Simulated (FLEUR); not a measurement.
# Magnetic order in a calculation of Co

Co (space group P6₃/mmc, No. 194). Collinear spins, PBEsol in FLEUR. Red arrows stand for moments up, blue ones for moments down; the arrows' direction in space is only a way to draw them. Thin lines mark a cell that repeats in the calculation.

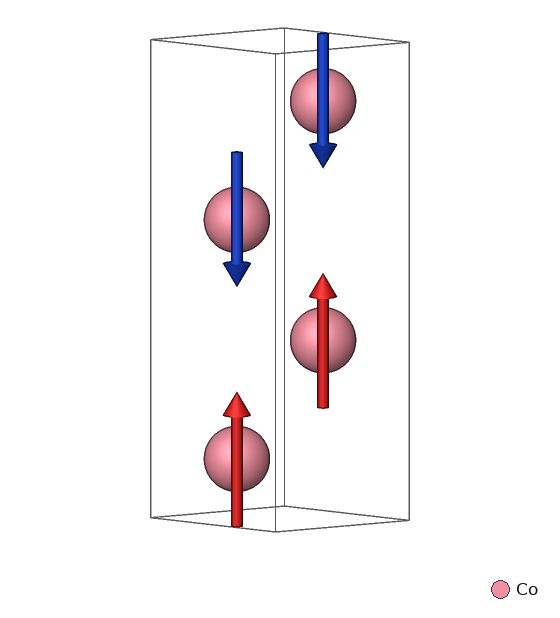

The Co atoms carry 1.52 μB each, as FLEUR attributes them to the atoms. Counted once each, as many moments point up as down, so the order is antiferromagnetic. Seen from any one Co atom, of the 12 Co at 2.50 Å, 9 are parallel and 3 antiparallel; of the 6 Co at 3.54 Å, 3 are parallel and 3 antiparallel; both Co at 4.07 Å are antiparallel. Whether this order is the lowest in energy takes runs of other orders to tell.

Run time: 49 s on 4 MPI ranks of Arm Neoverse V2, shared host (FLEUR, SCF, PBEsol, LAPW, spin-polarised, Co, 4 atoms, k-mesh 12×12×6).
